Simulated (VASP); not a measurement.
# CdGeAs2: the relaxed cell at several levels, part 2 of 3

Which functional gives the lattice of CdGeAs2 as experiment finds it, and is a dearer one worth its cost? LASPH is on for some levels and off for others; the table marks which. The start is a computed cell from the Materials Project.

VASP 6.6.1, plane waves and PAW; the level of theory is named at each step.

So far. Step 2 (Relaxation with LDA): It ends with forces under 0.001 eV/Å and a pressure of -0.02 GPa. The conventional cell has a = 5.895 and c = 11.241 Å.

### Step 3. Relaxation with PBEsol

This step: PBEsol; plane waves and PAW (Cd, Ge_d, As) (VASP 6.6.1).

PBEsol restores the gradient expansion of exchange and is tuned for the cells of solids.

Contents of INCAR:

```
SYSTEM = CdGeAs2
PREC = Accurate
ENCUT = 520
EDIFF = 1E-06
NELM = 100
ISMEAR = -1
SIGMA = 0.05
LREAL = .FALSE.
ALGO = Normal
GGA = PS
NBANDS = 44
LORBIT = 11
LWAVE = .FALSE.
LCHARG = .FALSE.
KPAR = 8
IBRION = 2
NSW = 60
ISIF = 3
EDIFFG = -0.01
```

Contents of POSCAR:

```
CdGeAs2
1.0
   -2.9888745628      2.9888745628      5.6642966801
    2.9888745628     -2.9888745628      5.6642966801
    2.9888745628      2.9888745628     -5.6642966801
Cd Ge As
2 2 4
Direct
    0.2500000000      0.7500000000      0.5000000000
    0.5000000000      0.5000000000      0.0000000000
    0.0000000000      0.0000000000      0.0000000000
    0.7500000000      0.2500000000      0.5000000000
    0.8750000000      0.3462175700      0.9712175700
    0.6537824300      0.6250000000      0.5287824300
    0.3750000000      0.9037824300      0.0287824300
    0.0962175700      0.1250000000      0.4712175700
```

Contents of KPOINTS:

```
Automatic mesh
0
Gamma
6 6 6
0 0 0
```

The projector-augmented-wave data sets are Cd, Ge_d and As (PBE family, release 64).

Started as:

```sh
mpirun -np 8 vasp_std
```

Log:

```text
[banner, memory and clock lines left out]
running    8 mpi-ranks, on    1 nodes
 distrk:  each k-point on    1 cores,    8 groups
 distr:  one band on    1 cores,    1 groups

 POSCAR found type information on POSCAR CdGeAs
 POSCAR found :  3 types and       8 ions
 [... a notice as in an earlier step ...]

 [... a notice as in an earlier step ...]

 LDA part: xc-table for (Slater+PW92), standard interpolation
 POSCAR, INCAR and KPOINTS ok, starting setup
 FFT: planning ... GRIDC
 FFT: planning ... GRID_SOFT
 FFT: planning ... GRID
 WAVECAR not read
 entering main loop
       N       E                     dE             d eps       ncg     rms          rms(c)
DAV:   1     0.695098496820E+03    0.69510E+03   -0.33285E+04  3392   0.264E+03
DAV:   2     0.753631416582E+02   -0.61974E+03   -0.60123E+03  2680   0.810E+02
DAV:   3    -0.277092827110E+02   -0.10307E+03   -0.10102E+03  3020   0.182E+02
DAV:   4    -0.339860352402E+02   -0.62768E+01   -0.62499E+01  3120   0.509E+01
DAV:   5    -0.341197997241E+02   -0.13376E+00   -0.13366E+00  3080   0.768E+00    0.834E+00
DAV:   6    -0.332283930849E+02    0.89141E+00   -0.19608E+00  3084   0.118E+01    0.646E+00
DAV:   7    -0.331304580094E+02    0.97935E-01   -0.77801E-01  3136   0.371E+00    0.273E+00
DAV:   8    -0.331209641835E+02    0.94938E-02   -0.10051E-01  3016   0.257E+00    0.533E-01
DAV:   9    -0.331197701008E+02    0.11941E-02   -0.16464E-02  3072   0.126E+00    0.116E-01
DAV:  10    -0.331195140954E+02    0.25601E-03   -0.18836E-03  2928   0.371E-01    0.477E-02
DAV:  11    -0.331196144885E+02   -0.10039E-03   -0.73029E-04  3212   0.145E-01    0.346E-02
DAV:  12    -0.331195859500E+02    0.28539E-04   -0.17475E-04  2600   0.983E-02    0.147E-02
DAV:  13    -0.331195904098E+02   -0.44598E-05   -0.10076E-05  2640   0.231E-02    0.786E-03
DAV:  14    -0.331195884991E+02    0.19107E-05   -0.69539E-06  2844   0.208E-02    0.837E-04
DAV:  15    -0.331195885137E+02   -0.14614E-07   -0.11603E-06  1776   0.480E-03
   1 F= -.33119589E+02 E0= -.33119029E+02  d E =-.331196E+02
 curvature:   0.00 expect dE= 0.000E+00 dE for cont linesearch  0.000E+00
 trial: gam= 0.00000 g(F)=  0.535E-02 g(S)=  0.740E-02 ort = 0.000E+00 (trialstep = 0.100E+01)
 search vector abs. value=  0.127E-01
 bond charge predicted
       N       E                     dE             d eps       ncg     rms          rms(c)
DAV:   1    -0.332127750921E+02   -0.93187E-01   -0.17085E+00  3188   0.132E+01    0.192E+00
DAV:   2    -0.331419472094E+02    0.70828E-01   -0.18157E-01  3064   0.479E+00    0.807E-01
DAV:   3    -0.331293553033E+02    0.12592E-01   -0.25382E-02  3136   0.140E+00    0.557E-01
DAV:   4    -0.331266348169E+02    0.27205E-02   -0.48703E-03  3012   0.497E-01    0.123E-01
DAV:   5    -0.331264555629E+02    0.17925E-03   -0.13358E-03  3008   0.347E-01    0.652E-02
DAV:   6    -0.331264574419E+02   -0.18790E-05   -0.21948E-04  3092   0.108E-01    0.168E-02
DAV:   7    -0.331264521294E+02    0.53125E-05   -0.14429E-05  2704   0.313E-02    0.105E-02
DAV:   8    -0.331264522872E+02   -0.15774E-06   -0.51553E-06  2600   0.143E-02
   2 F= -.33126452E+02 E0= -.33125911E+02  d E =-.686377E-02
[...]
3 F= -.33126486E+02 E0= -.33125946E+02  d E =-.689700E-02
[...]
4 F= -.33128699E+02 E0= -.33128167E+02  d E =-.221391E-02
[...]
5 F= -.33128961E+02 E0= -.33128432E+02  d E =-.247574E-02
 curvature:  -0.96 expect dE=-0.647E-04 dE for cont linesearch -0.148E-07
 trial: gam=-0.00295 g(F)=  0.128E-05 g(S)=  0.663E-04 ort = 0.803E-05 (trialstep = 0.112E+01)
 search vector abs. value=  0.676E-04
 bond charge predicted
       N       E                     dE             d eps       ncg     rms          rms(c)
DAV:   1    -0.331292393210E+02   -0.27767E-03   -0.76153E-03  3024   0.601E-01    0.100E-01
DAV:   2    -0.331290888629E+02    0.15046E-03   -0.37412E-04  3072   0.210E-01    0.531E-02
DAV:   3    -0.331290343414E+02    0.54521E-04   -0.58292E-05  3376   0.630E-02    0.260E-02
DAV:   4    -0.331290243444E+02    0.99971E-05   -0.17017E-05  3312   0.341E-02    0.531E-03
DAV:   5    -0.331290244458E+02   -0.10147E-06   -0.37012E-06  2628   0.175E-02
   6 F= -.33129024E+02 E0= -.33128491E+02  d E =-.631921E-04
 trial-energy change:   -0.000063  1 .order   -0.000057   -0.000075   -0.000039
 step:   1.6123(harm=  2.3192)  dis= 0.00023  next Energy=   -33.129034 (dE=-0.724E-04)
 reached required accuracy - stopping structural energy minimisation
```

Wall time 2.7 min (8 MPI ranks of Intel Xeon 6975P-C (Granite Rapids), shared host); peak memory 5 GiB; 21 min of CPU time.

From OUTCAR (step 3):

```text
 Found     30 irreducible k-points:

   NELECT =      72.0000    total number of electrons

 E-fermi :   2.9703

 k-point     1 :       0.0000    0.0000    0.0000
  band No.  band energies     occupation
    ...
     33       0.7120      2.00000
     34       2.6703      1.99505
     35       2.7830      1.95385
     36       2.7830      1.95385
     37       3.0021      0.69156
     38       4.1375      0.00000
     39       4.5588      0.00000
     40       5.7693      0.00000
     41       5.7693      0.00000
     42       6.1539      0.00000
    ...

 k-point     2 :       0.1667   -0.0000    0.0000
  band No.  band energies     occupation
    ...
     32       0.6890      2.00000
     33       0.8436      2.00000
     34       1.3343      2.00000
     35       2.4496      1.99994
     36       2.8010      1.93442
     37       3.9318      0.00000
     38       4.5731      0.00000
     39       4.9747      0.00000
     40       5.4785      0.00000
     41       5.8236      0.00000
    ...

  Total       -0.0491314     -0.0491314      0.0356852      0.0000000      0.0000000      0.0000000
  in kB       -0.3925101     -0.3925101      0.2850885      0.0000000      0.0000000      0.0000000
  external PRESSURE =      -0.1666439 kB  Pullay stress =       0.0000000 kB

  energy-cutoff  :      520.00
  volume of cell :      200.55
      direct lattice vectors                 reciprocal lattice vectors
    -2.977639657  2.977639657  5.654765462     0.000000000  0.167918236  0.088420997
     2.977639657 -2.977639657  5.654765462     0.167918236  0.000000000  0.088420997
     2.977639657  2.977639657 -5.654765462     0.167918236  0.167918236  0.000000000

 POSITION                                       TOTAL-FORCE (eV/Angst)
 -----------------------------------------------------------------------------------
      2.97764     -0.00000      2.82738        -0.000000     -0.000000     -0.000000
      0.00000      0.00000      5.65477        -0.000000     -0.000000      0.000000
     -0.00000      0.00000      0.00000        -0.000000      0.000000      0.000000
     -0.00000      2.97764      2.82738        -0.000000     -0.000000     -0.000000
      1.33633      4.46646      1.41369        -0.000219     -0.000000     -0.000000
      1.48882      1.64131      4.24107        -0.000000      0.000219     -0.000000
      1.64131     -1.48882      7.06846         0.000219     -0.000000     -0.000000
      1.48882      1.33633     -1.41369        -0.000000     -0.000219     -0.000000
 -----------------------------------------------------------------------------------
    total drift:                               -0.000002     -0.000002     -0.000001

  FREE ENERGIE OF THE ION-ELECTRON SYSTEM (eV)
  ---------------------------------------------------
  free  energy   TOTEN  =       -33.1290244458 eV

  energy  without entropy=      -33.1279565693  energy(sigma->0) =      -33.12849051

 total charge
# of ion       s       p       d       tot
------------------------------------------
    1        0.499   0.365   9.507  10.371
    2        0.499   0.365   9.507  10.371
    3        1.129   1.148  10.056  12.333
    4        1.129   1.148  10.056  12.333
    5        1.234   1.521   0.032   2.786
    6        1.234   1.521   0.032   2.786
    7        1.234   1.521   0.032   2.786
    8        1.234   1.521   0.032   2.786
--------------------------------------------------
tot          8.192   9.109  39.251  56.553

[... 9 parts as in an earlier step ...]

[... 5 further parts left out ...]
```

The PAW data sets were made with PBE, which is usual practice but a small mismatch for other functionals.

The steps of the relaxation:

| step | energy less that of the first step (eV) | largest force (eV/Å) | pressure (GPa) | volume (Å³) |
| --- | --- | --- | --- | --- |
| 1 | 0.0000 | 0.1665 | -0.51 | 202.41 |
| 2 | -0.0069 | 0.1036 | 0.16 | 200.08 |
| 3 | -0.0069 | 0.0977 | 0.23 | 199.87 |
| 4 | -0.0091 | 0.0296 | 0.08 | 200.28 |
| 5 | -0.0094 | 0.0026 | 0.01 | 200.48 |
| 6 | -0.0094 | 0.0002 | -0.02 | 200.55 |

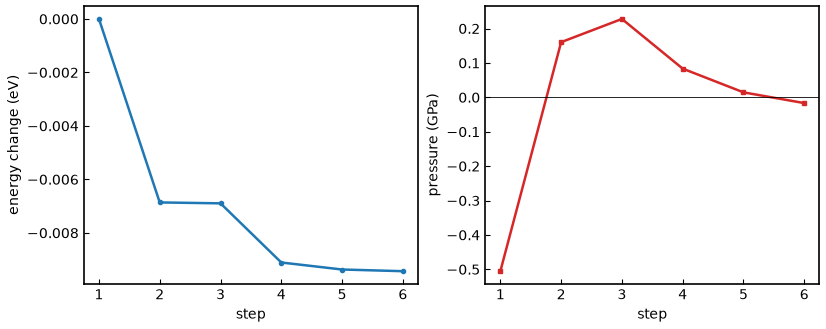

Energy and pressure along the relaxation.

| conventional cell, symmetrised | before | after | change |
| --- | --- | --- | --- |
| a (Å) | 5.978 | 5.955 | -0.4 % |
| b (Å) | 5.978 | 5.955 | -0.4 % |
| c (Å) | 11.329 | 11.310 | -0.2 % |
| volume (Å³/atom) | 25.30 | 25.07 | -0.9 % |

The atoms that moved most (Å, as changes of fractional coordinates times the final cell):

| atom | dx | dy | dz | length |
| --- | --- | --- | --- | --- |
| As8 | 0.000 | 0.019 | 0.000 | 0.019 |
| As5 | 0.019 | 0.000 | 0.000 | 0.019 |
| As7 | -0.019 | 0.000 | 0.000 | 0.019 |
| As6 | 0.000 | -0.019 | 0.000 | 0.019 |

Final coordinates:

```xyz
8
Lattice="-2.9776 2.9776 5.6548 2.9776 -2.9776 5.6548 2.9776 2.9776 -5.6548" Properties=species:S:1:pos:R:3 pbc="T T T"
Cd    2.9776    0.0000    2.8274
Cd    0.0000    0.0000    5.6548
Ge    0.0000    0.0000    0.0000
Ge    0.0000    2.9776    2.8274
As    1.3363    4.4665    1.4137
As    1.4888    1.6413    4.2411
As    1.6413   -1.4888    7.0685
As    1.4888    1.3363   -1.4137
```

This step gave:

```yaml
free_energy_toten: -33.13 eV
energy_at_zero_smearing: -33.13 eV
fermi_energy: 2.970 eV
pressure: -0.01666 GPa
valence_top_at_k: 0.1667, 0, 0
scf_cycles_over_all_ionic_steps: 47
gap_on_the_k_mesh: 0.2011 eV
least_direct_gap_on_the_k_mesh: 0.2191 eV
```

It ends at 25.07 Å³/atom, -0.9 % from the start, with -0.02 GPa left. The conventional cell has a = 5.955 and c = 11.310 Å.

### Step 4. Relaxation with PBE

This step: PBE; plane waves and PAW (Cd, Ge_d, As) (VASP 6.6.1).

PBE, the usual starting point, adds the gradient of the density.

INCAR: that of step 3 with these lines changed.

```diff
@@ -9,3 +9,3 @@
 ALGO = Normal
-GGA = PS
+GGA = PE
 NBANDS = 44
```

POSCAR is that of step 3.

KPOINTS is that of step 3.

Started as:

```sh
mpirun -np 8 vasp_std
```

Log:

```text
[banner, memory and clock lines left out]
running    8 mpi-ranks, on    1 nodes
[...]
[... a notice as in an earlier step ...]

 LDA part: xc-table for (Slater+PW92), standard interpolation
 POSCAR, INCAR and KPOINTS ok, starting setup
[...]
entering main loop
       N       E                     dE             d eps       ncg     rms          rms(c)
DAV:   1     0.699110301269E+03    0.69911E+03   -0.33367E+04  3400   0.264E+03
DAV:   2     0.783093808179E+02   -0.62080E+03   -0.60227E+03  2672   0.812E+02
DAV:   3    -0.244394310229E+02   -0.10275E+03   -0.10066E+03  2988   0.182E+02
DAV:   4    -0.306439771147E+02   -0.62045E+01   -0.61768E+01  3156   0.506E+01
[...]
DAV:  13    -0.298958385053E+02   -0.89467E-05   -0.18844E-05  2644   0.318E-02    0.111E-02
DAV:  14    -0.298958352494E+02    0.32558E-05   -0.14496E-05  2824   0.325E-02    0.834E-04
DAV:  15    -0.298958353874E+02   -0.13802E-06   -0.22505E-06  2332   0.673E-03
   1 F= -.29895835E+02 E0= -.29895262E+02  d E =-.298958E+02
[... from here on, the cycles between the ionic steps are left out ...]
   2 F= -.29951881E+02 E0= -.29951272E+02  d E =-.560454E-01
   3 F= -.29958052E+02 E0= -.29957453E+02  d E =-.622169E-01
   4 F= -.29958421E+02 E0= -.29957824E+02  d E =-.368653E-03
   5 F= -.29958670E+02 E0= -.29958075E+02  d E =-.617339E-03
[...]
reached required accuracy - stopping structural energy minimisation
```

Elapsed: 2 min, on 8 MPI ranks; peak memory 4.9 GiB; 16 min of CPU time.

OUTCAR, selected parts (step 4):

```text
  Total       -0.0211217     -0.0211217      0.0498770      0.0000000     -0.0000000      0.0000000
  in kB       -0.1605747     -0.1605747      0.3791837      0.0000000     -0.0000000      0.0000000
  external PRESSURE =       0.0193448 kB  Pullay stress =       0.0000000 kB

 POSITION                                       TOTAL-FORCE (eV/Angst)
 -----------------------------------------------------------------------------------
      3.02885     -0.00000      2.87154        -0.000000      0.000000     -0.000000
      0.00000      0.00000      5.74308        -0.000000      0.000000      0.000000
     -0.00000      0.00000      0.00000        -0.000000      0.000000      0.000000
     -0.00000      3.02885      2.87154        -0.000000      0.000000      0.000000
      1.35091      4.54328      1.43577        -0.001655      0.000000      0.000000
      1.51443      1.67794      4.30731        -0.000000      0.001655     -0.000000
      1.67794     -1.51443      7.17885         0.001655      0.000000     -0.000000
      1.51443      1.35091     -1.43577        -0.000000     -0.001655      0.000000
 -----------------------------------------------------------------------------------
    total drift:                                0.000001      0.000001      0.000005

  FREE ENERGIE OF THE ION-ELECTRON SYSTEM (eV)
  ---------------------------------------------------
  free  energy   TOTEN  =       -29.9586696533 eV

  energy  without entropy=      -29.9574795741  energy(sigma->0) =      -29.95807461

[... 2 parts as in an earlier step ...]

[... 2 further parts left out ...]
[key lines of the parts left out:]
E-fermi :   2.6953
```

Step by step:

| step | energy less that of the first step (eV) | largest force (eV/Å) | pressure (GPa) | volume (Å³) |
| --- | --- | --- | --- | --- |
| 1 | 0.0000 | 0.1311 | 2.40 | 202.41 |
| 2 | -0.0560 | 0.0233 | -0.70 | 213.70 |
| 3 | -0.0622 | 0.0480 | -0.02 | 210.87 |
| 4 | -0.0626 | 0.0294 | -0.01 | 210.83 |
| 5 | -0.0628 | 0.0017 | 0.00 | 210.75 |

| conventional cell, symmetrised | before | after | change |
| --- | --- | --- | --- |
| a (Å) | 5.978 | 6.058 | +1.3 % |
| b (Å) | 5.978 | 6.058 | +1.3 % |
| c (Å) | 11.329 | 11.486 | +1.4 % |
| volume (Å³/atom) | 25.30 | 26.34 | +4.1 % |

The atoms that moved most (Å, as changes of fractional coordinates times the final cell):

| atom | dx | dy | dz | length |
| --- | --- | --- | --- | --- |
| As8 | 0.000 | 0.011 | 0.000 | 0.011 |
| As5 | 0.011 | 0.000 | 0.000 | 0.011 |
| As7 | -0.011 | 0.000 | 0.000 | 0.011 |
| As6 | 0.000 | -0.011 | 0.000 | 0.011 |

Final coordinates:

```cif
data_structure
_symmetry_space_group_name_H-M 'P 1'
_symmetry_Int_Tables_number 1
_cell_length_a 7.1646
_cell_length_b 7.1646
_cell_length_c 7.1646
_cell_angle_alpha 129.983
_cell_angle_beta 129.983
_cell_angle_gamma 73.434
_cell_volume 210.75
loop_
_atom_site_label
_atom_site_type_symbol
_atom_site_fract_x
_atom_site_fract_y
_atom_site_fract_z
_atom_site_occupancy
Cd1 Cd 0.25000 0.75000 0.50000 1
Cd2 Cd 0.50000 0.50000 0.00000 1
Ge3 Ge 0.00000 0.00000 0.00000 1
Ge4 Ge 0.75000 0.25000 0.50000 1
As5 As 0.87500 0.34801 0.97301 1
As6 As 0.65199 0.62500 0.52699 1
As7 As 0.37500 0.90199 0.02699 1
As8 As 0.09801 0.12500 0.47301 1
```

It ends at 26.34 Å³/atom, +4.1 % from the start, with 0.00 GPa left. The conventional cell has a = 6.058 and c = 11.486 Å.

### Step 5. Relaxation with r2SCAN

This step: r2SCAN; plane waves and PAW (Cd, Ge_d, As) (VASP 6.6.1).

r2SCAN adds the kinetic-energy density, costs more than a GGA and is run with LASPH.

INCAR: that of step 4 with these lines changed.

```diff
@@ -9,3 +9,4 @@
 ALGO = Normal
-GGA = PE
+METAGGA = R2SCAN
+LASPH = .TRUE.
 NBANDS = 44
```

POSCAR is that of step 4.

KPOINTS is that of step 4.

Started as:

```sh
mpirun -np 8 vasp_std
```

Log:

```text
[banner, memory and clock lines left out]
running    8 mpi-ranks, on    1 nodes
[...]
[... a notice as in an earlier step ...]

 [... a notice as in an earlier step ...]

 LDA part: xc-table for (None), standard interpolation
 POSCAR, INCAR and KPOINTS ok, starting setup
[...]
entering main loop
       N       E                     dE             d eps       ncg     rms          rms(c)
DAV:   1     0.610037579497E+03    0.61004E+03   -0.34173E+04  3396   0.271E+03
DAV:   2    -0.291904527211E+02   -0.63923E+03   -0.62002E+03  2664   0.834E+02
DAV:   3    -0.135006242093E+03   -0.10582E+03   -0.10374E+03  2988   0.187E+02
DAV:   4    -0.141372199017E+03   -0.63660E+01   -0.63382E+01  3140   0.519E+01
[...]
DAV:  13    -0.127959185508E+03   -0.21067E-05   -0.26287E-05  2912   0.387E-02    0.371E-03
DAV:  14    -0.127959188106E+03   -0.25981E-05   -0.19363E-06  2100   0.740E-03    0.121E-03
DAV:  15    -0.127959188306E+03   -0.20000E-06   -0.16460E-07  1588   0.326E-03
   1 F= -.12795919E+03 E0= -.12795879E+03  d E =-.127959E+03
[... from here on, the cycles between the ionic steps are left out ...]
   2 F= -.12795927E+03 E0= -.12795886E+03  d E =-.823329E-04
   3 F= -.12795927E+03 E0= -.12795886E+03  d E =-.830848E-04
   4 F= -.12795933E+03 E0= -.12795891E+03  d E =-.544082E-04
 trial-energy change:   -0.000054  1 .order   -0.000048   -0.000063   -0.000034
 step:   1.4194(harm=  2.1548)  dis= 0.00000  next Energy=  -127.959333 (dE=-0.618E-04)
 reached required accuracy - stopping structural energy minimisation
```

Run time: 5.2 min. Hardware: 8 MPI ranks; peak memory 5.2 GiB.

OUTCAR, selected parts (step 5):

```text
  Total        0.0144114      0.0144114     -0.0462530      0.0000000     -0.0000000      0.0000000
  in kB        0.1139518      0.1139518     -0.3657248      0.0000000     -0.0000000      0.0000000
  external PRESSURE =      -0.0459404 kB  Pullay stress =       0.0000000 kB

 POSITION                                       TOTAL-FORCE (eV/Angst)
 -----------------------------------------------------------------------------------
      2.99168     -0.00000      2.82993         0.000000      0.000000      0.000000
      2.99168      2.99168      0.00000         0.000000      0.000000      0.000000
      5.98336      0.00000      0.00000         0.000000      0.000000      0.000000
     -0.00000      2.99168      2.82993        -0.000000      0.000000     -0.000000
      1.32381      4.48752      1.41497        -0.001540      0.000000      0.000000
      1.49584      1.66787      4.24490         0.000000      0.001540     -0.000000
      1.66787     -1.49584      7.07483         0.001540      0.000000     -0.000000
      1.49584      1.32381     -1.41497        -0.000000     -0.001540      0.000000
 -----------------------------------------------------------------------------------
    total drift:                                0.000312      0.000312      0.000188

  FREE ENERGIE OF THE ION-ELECTRON SYSTEM (eV)
  ---------------------------------------------------
  free  energy   TOTEN  =      -127.9593257993 eV

  energy  without entropy=     -127.9585011508  energy(sigma->0) =     -127.95891348

[... 2 parts as in an earlier step ...]

[... 2 further parts left out ...]
[key lines of the parts left out:]
E-fermi :   2.8437
```

The gap is under twice the smearing width, so the edge states are partly filled and the run can't tell a small gap from a semimetal.

Step by step:

| step | energy less that of the first step (eV) | largest force (eV/Å) | pressure (GPa) | volume (Å³) |
| --- | --- | --- | --- | --- |
| 1 | 0.0000 | 0.0038 | 0.06 | 202.41 |
| 2 | -0.0001 | 0.0004 | -0.03 | 202.68 |
| 3 | -0.0001 | 0.0006 | -0.02 | 202.68 |
| 4 | -0.0001 | 0.0015 | 0.00 | 202.63 |

| conventional cell, symmetrised | before | after | change |
| --- | --- | --- | --- |
| a (Å) | 5.978 | 5.983 | +0.1 % |
| b (Å) | 5.978 | 5.983 | +0.1 % |
| c (Å) | 11.329 | 11.320 | -0.1 % |
| volume (Å³/atom) | 25.30 | 25.33 | +0.1 % |

The relaxed structure:

```
Cd Ge As
1.0
    -2.99168    2.99168    5.65986
     2.99168   -2.99168    5.65986
     2.99168    2.99168   -5.65986
Cd Ge As
2 2 4
Direct
  0.25000 0.75000 0.50000
  0.50000 0.50000 0.00000
  0.00000 0.00000 0.00000
  0.75000 0.25000 0.50000
  0.87500 0.34625 0.97125
  0.65375 0.62500 0.52875
  0.37500 0.90375 0.02875
  0.09625 0.12500 0.47125
```

It ends at 25.33 Å³/atom, +0.1 % from the start, with 0.00 GPa left. The conventional cell has a = 5.983 and c = 11.320 Å.

[end of part 2 of 3]

[Lines on the potential files, build, host, timing and source positions are cut from VASP's logs without a mark.]

[Logs are printed without paths, hosts, clocks, repeated set-up lines and the standing remarks that a program may print on its own settings, such as how far it seeks lower states.]

[Hosts, paths, dates, database ids (printed as entryN), source tags and the programs' standing remarks are cut or masked in the printed files.]

[A measured line is paired with the nearest computed mode of its activity, which favours agreement.]

[In band tables of VASP the shares of atoms and orbitals are scaled to a sum of 1 inside the atoms' spheres.]
